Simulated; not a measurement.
# GdN: magnetic order against temperature

GdN in the cubic space group Fm3̄m, with a = 4.999 Å. Classical Heisenberg spins (512 of them), simulated by Monte Carlo with exchange couplings computed with PBEsol with a Hubbard term (U − J = 6.0 eV on Gd, a chosen value on which the result depends).

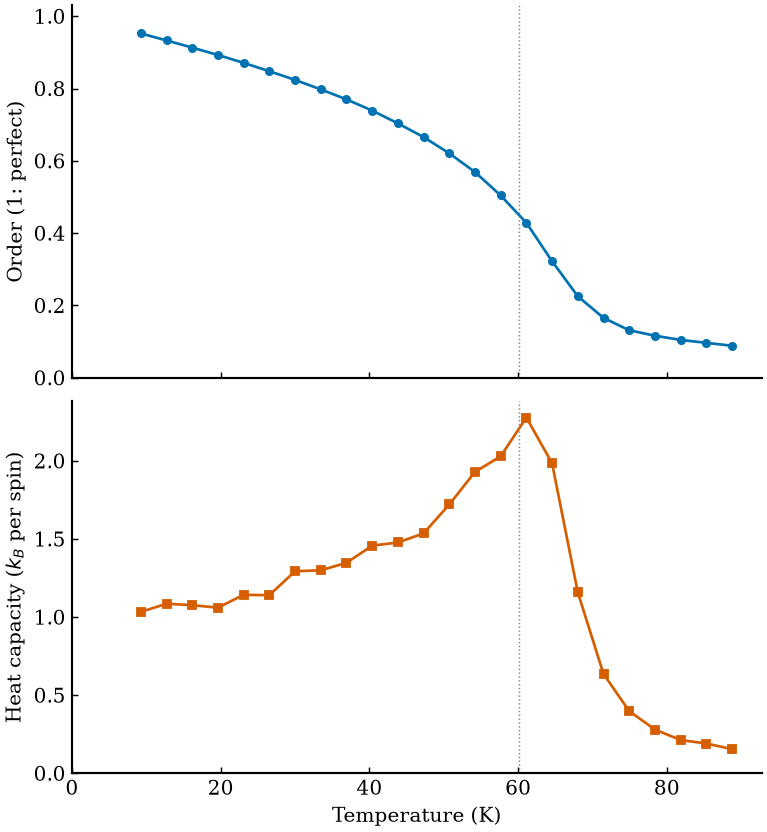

The heat capacity peaks near 60 K, where the ferromagnetic order breaks down. Mean-field theory with the same couplings puts the transition at 75 K, about 20 % higher, because it leaves out the fluctuations of neighbouring spins. Couplings and temperature belong to the order that was computed; the real material may order differently. Above the peak a little order remains because the simulated piece of crystal is finite, and the scatter of the points is statistical. Towards low temperature the heat capacity tends to one k_B per spin, not to zero: the spins are classical vectors.

The run (SCF, exchange couplings and bands, from a saved state, PBEsol+U, spin-polarised, GdN, 2 atoms, k-mesh 10×10×10, cutoff 420 eV) took 2.4 min on 4 threads of Arm Neoverse V2, shared host. The earlier runs whose files it reads are not counted.
